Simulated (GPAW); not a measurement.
# MgTe: second-harmonic generation and kin

Aim: the second-order susceptibility of MgTe, which has no centre of inversion.

Program: GPAW 26.7.0. Level of theory: DFT, PBE, plane-wave PAW (GPAW data sets), scalar-relativistic, independent-particle second-harmonic generation. Results are calculated unless marked as measured.

## Step 1: The starting structure

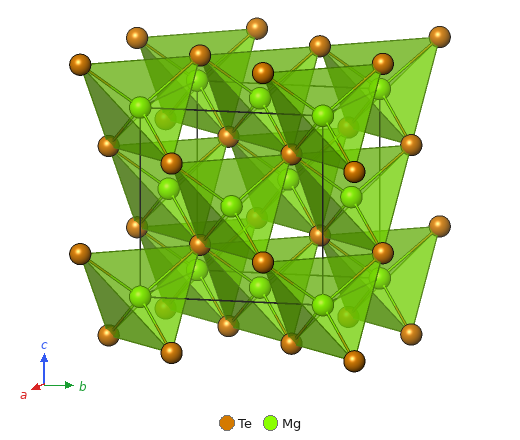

Start, viewed slightly off an axis; tellurium orange, magnesium green. This picture shows the conventional cell, with its axes. Some periodic images of atoms are drawn too.

Structure file:

```
Te Mg
1.0
     0.00000    3.23200    3.23200
     3.23200    0.00000    3.23200
     3.23200    3.23200    0.00000
Te Mg
1 1
Cartesian
  1.6160 1.6160 1.6160
  0.0000 0.0000 0.0000
```

## Step 2: Ground state

First the ground state: is it a metal or has it a gap?

This step: DFT, PBE, plane-wave PAW (GPAW data sets), scalar-relativistic, ground state (GPAW 26.7.0).

gs.py

```python
from ase import Atoms
from ase.dft.bandgap import bandgap
from gpaw import GPAW, PW, FermiDirac

atoms = Atoms(['Te', 'Mg'],
              cell=[[0.000000000000, 3.231998823900, 3.231998823900],
                    [3.231998823900, 0.000000000000, 3.231998823900],
                    [3.231998823900, 3.231998823900, 0.000000000000]],
              scaled_positions=[[0.250000000000, 0.250000000000, 0.250000000000],
                                [0.000000000000, 0.000000000000, 0.000000000000]],
              pbc=[True, True, True])
atoms.calc = GPAW(mode=PW(500), xc='PBE', kpts={'size': (6, 6, 6), 'gamma': True},
                  occupations=FermiDirac(0.05), maxiter=150, txt='gs.txt')
print('energy (eV)', atoms.get_potential_energy())
print('Fermi level (eV)', atoms.calc.get_fermi_level())
print('valence electrons', atoms.calc.get_number_of_electrons())
print('gap (eV)', bandgap(atoms.calc, output=None)[0])
print('direct gap (eV)', bandgap(atoms.calc, direct=True, output=None)[0])
atoms.calc.write('gs.gpw')
```

Run with:

```console
$ OMP_NUM_THREADS=1 python gs.py
```

Numbers of over 12 decimals in the logs are rounded to 6 here.

The program printed:

```text
__  _  _
 | _ |_)|_||  |
 |__||  | ||/\| - 26.7.0

Versions:
  Python: 3.12.14
  ASE:    3.29.0
  Numpy:  2.5.5
  Scipy:  1.18.1
  Libxc:  7.0.0

Input parameters:
  mode=PW(ecut=500.0),
  kpts=MonkhorstPack(size=(6, 6, 6), gamma=True),
  maxiter=150,
  occupations=Occupations(name='fermi-dirac', width=0.05, fixmagmom=False),
  xc=XC(name='PBE')

Diagonalizing LCAO Hamiltonian
Converting LCAO to pw mode

            Te
[...]
|          1 |       -39.906 |     2.000 |
|          2 |       -39.906 |     2.000 |
[...]
|         10 |         7.540 |     0.000 |
|         11 |         7.540 |     0.000 |

Gap: 2.432 eV
Transition (v -> c):
  (s=0, k=0, n=7, [0.00, 0.00, 0.00]) -> (s=0, k=0, n=8, [0.00, 0.00, 0.00])
No difference between direct/indirect transitions

--- standard output ---
energy (eV) -6.573533
Fermi level (eV) 3.045034
valence electrons 16.0
gap (eV) 2.431784
direct gap (eV) 2.431784
[key lines of the parts left out:]
Converged in 9 steps
Free energy:      -6.573533
dipole moment: (-13.662846, -13.662846, -13.662846)  # |e|*Ang
```

Wall time 5.6 s (1 thread of Arm Neoverse V2, shared host); peak memory 0.14 GiB.

Read-outs, printed or worked out from the files:

```
energy                 : -6.574 eV
Fermi energy           : 3.045 eV
gap on the k-mesh      : 2.432 eV
direct gap on the mesh : 2.432 eV
electrons              : 16
```

There is a gap, 2.43 eV on this mesh (points off the mesh can give less).

## Step 3: Momentum matrix elements

First the matrix elements, on the mesh without point-group folding.

This step: DFT, PBE, plane-wave PAW (GPAW data sets), scalar-relativistic, bands at fixed density, momentum matrix elements (GPAW 26.7.0).

nlo.py

```python
from ase.dft.bandgap import bandgap
from gpaw import GPAW, FermiDirac
from gpaw.nlopt.matrixel import make_nlodata

calc = GPAW('gs.gpw').fixed_density(kpts={'size': (8, 8, 8), 'gamma': False}, nbands=26, convergence={'bands': 20},
                                    occupations=FermiDirac(0.001), symmetry={'point_group': False, 'time_reversal': True}, txt='nlo.txt')
print('gap (eV)', bandgap(calc, output=None)[0])
print('direct gap (eV)', bandgap(calc, direct=True, output=None)[0])
print('top band over the Fermi level (eV)', min(calc.get_eigenvalues(kpt=k)[19] for k in range(len(calc.get_ibz_k_points()))) - calc.get_fermi_level())
calc.write('nlo.gpw', mode='all')
make_nlodata('nlo.gpw', ni=0, nf=20).write('mml.npz')
```

Run with:

```console
$ OMP_NUM_THREADS=1 python nlo.py
```

The program printed:

```text
Diagonalizing LCAO Hamiltonian
Converting LCAO to pw mode
convergence criteria:
- Maximum integral of absolute [eigenst]ate change: 4e-08 eV^2 / valence electron
maximum number of iterations: 150

SCF iterations
|iter     |      energy | eigst |  dens |
|iter:   1||             | +2.39 |       |
|iter:   2||             | +1.48 |       |
|iter:   3||             | +0.26 |       |
[...]
|iter:   8||             | -6.72 |       |
|iter:   9||             | -7.37 |       |
|iter:  10||             | -8.21c|       |
SCF steps: 10
  __  _  _
 | _ |_)|_||  |
[...]
Versions:
  Python: 3.12.14
  ASE:    3.29.0
  Numpy:  2.5.5
  Scipy:  1.18.1
  Libxc:  7.0.0

Input parameters:
  mode=PW(ecut=500.0),
  convergence={'bands': 20},
  gpts=array([24, 24, 24]),
  kpts=MonkhorstPack(size=(8, 8, 8), gamma=False),
  maxiter=150,
  nbands=26,
  occupations=Occupations(name='fermi-dirac', width=0.001, fixmagmom=False),
  parallel={},
  symmetry=Symmetry(point_group=False),
  xc=XC(name='PBE')

--- standard output ---
gap (eV) 2.668058
direct gap (eV) 2.668058
top band over the Fermi level (eV) 13.316496
At least 0.01 GB of memory is required on master.
Calculating momentum matrix elements for spin channel 0.
7.179749s |----------------------------------------| Time: 3.257s
```

Elapsed: 2.4 min, on 1 thread; peak memory 0.45 GiB.

Read-outs, printed or worked out from the files:

| Item | Value |
| --- | --- |
| direct gap on the mesh | 2.668 eV |

## Step 4: Second-harmonic generation

The second-order response, which needs sums over three bands.

This step: DFT, PBE, plane-wave PAW (GPAW data sets), scalar-relativistic, independent-particle second-harmonic generation (GPAW 26.7.0).

shg.py

```python
import numpy as np
from gpaw.mpi import world
from gpaw.nlopt.basic import NLOData
from gpaw.nlopt.shg import get_shg

nlodata = NLOData.load('mml.npz', comm=world)
w = np.linspace(0.05, 6, 121)
for pol in ['xyz']:
    x = get_shg(nlodata, freqs=w, eta=0.05, pol=pol, eshift=0, gauge='lg', out_name=f'shg_{pol}.npy')
    np.savetxt(f'shg_{pol}.txt', np.c_[w, x[1].real * 1e12, x[1].imag * 1e12], fmt='%.5g', header='eV, Re and Im chi(2) in pm/V')
```

Run with:

```console
$ OMP_NUM_THREADS=1 python shg.py
```

The program printed:

```text

--- standard output ---
Calculating SHG spectrum (in 1 cores).
Calculation in the lg gauge for element xyz.
At least 28.12 MB of memory is required.
18.084045s |----------------------------------------| Time: 9.015s
```

Wall time 9.7 s (1 thread); peak memory 0.1 GiB.

Read-outs, printed or worked out from the files:

- largest chi(2) component at low energy: 34.73 pm/V
- largest chi(2) at a resonance: 464.7 pm/V

|χ(2)(−2ω;ω,ω)|, xyz against pump photon energy:

```
pump photon energy (eV)  |χ(2)(−2ω;ω,ω)|, xyz (pm/V)
                   0.25                         35.5
                   0.50                         38.2
                   0.75                         43.5
                   1.00                         53.7
                   1.25                         79.4
                   1.50                          101
                   1.75                          132
                   2.00                          234
                   2.25                          332
                   2.50                          355
                   2.75                          352
                   3.00                          292
                   3.25                          176
                   3.50                          121
                   3.75                          214
                   4.00                         62.8
                   4.25                         58.4
                   4.50                         75.5
                   4.75                         24.2
                   5.00                         25.8
                   5.25                         17.8
                   5.50                         29.5
                   5.75                         16.7
                   6.00                         24.2
```

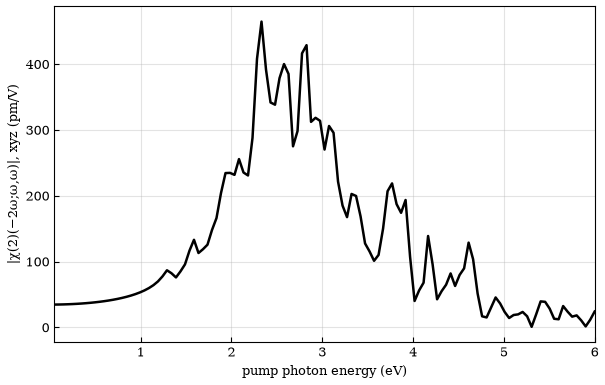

|χ(2)(−2ω;ω,ω)|, xyz, plotted against pump photon energy.

## Step 5: Outcome

```yaml
largest_chi_2_component_at_low_energy_second_harmonic_generation_xyz: 34.7 pm/V
```

What this shows: The largest component at low energy is 34.7 pm/V; the highest resonance of the components run reaches 465 pm/V on the program's fine grid, a height that hangs on mesh and broadening. Heights and fine structure depend on the k-mesh and the broadening typed. These are independent-particle sums without local fields or excitons, and a gap that is too small makes χ(2) too large. Spin-orbit coupling is left out although heavy atoms are present. Second-order sums converge slowly in k, and this mesh is coarse, so single components can be off by a large factor. Besides steps told in other documents, this task had 1 run with a known fault of program or setting; those not told in a step above aren't shown.

[Machine, clock and banner lines and Python warnings are left out of the logs.]

[Logs are printed without paths, hosts, clocks, repeated set-up lines and the standing remarks that a program may print on its own settings, such as how far it seeks lower states.]

[Hosts, paths, dates, database ids (printed as entryN), source tags and the programs' standing remarks are cut or masked in the printed files.]
